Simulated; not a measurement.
# Relaxation around C on the O site in MgO

C on the O site in MgO, a crystal with space group Fm3̄m: neutral, in a supercell of 54 atoms whose total spin moment was set to 2 μB. The atoms were relaxed with r²SCAN.

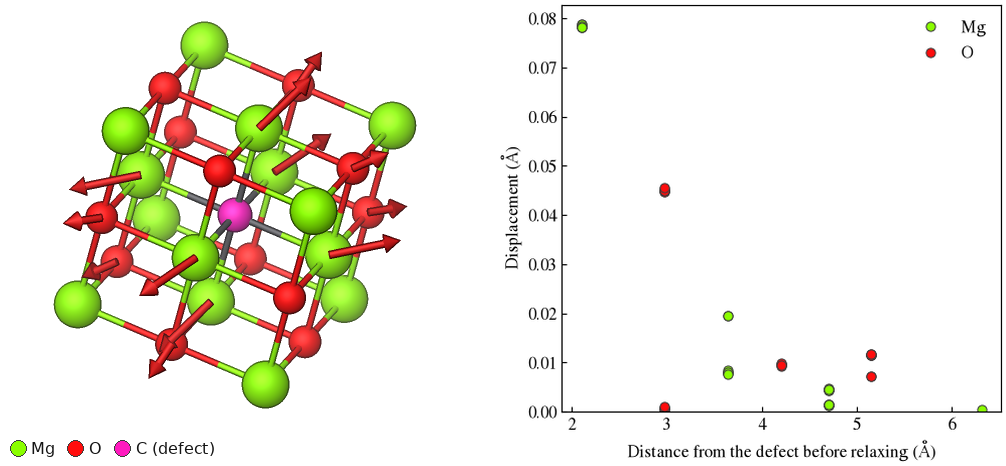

Left: the surroundings of the defect before relaxing, with arrows 19 times as long as the displacements. Right: how far each other atom moves.

The nearest neighbours of the C atom are six Mg. Their distance from it grows from 2.10 to 2.17 Å on average. The largest displacement of another atom is 0.08 Å; beyond 4.5 Å, half the shortest distance between a defect and its periodic image, no atom moves by more than 0.02 Å.

Run time: 3.7 min on 4 threads of Arm Neoverse V1, shared host (relaxation of atoms, r2SCAN, spin-polarised, Mg27CO26, 54 atoms, k-mesh 1×1×1, cutoff 500 eV).
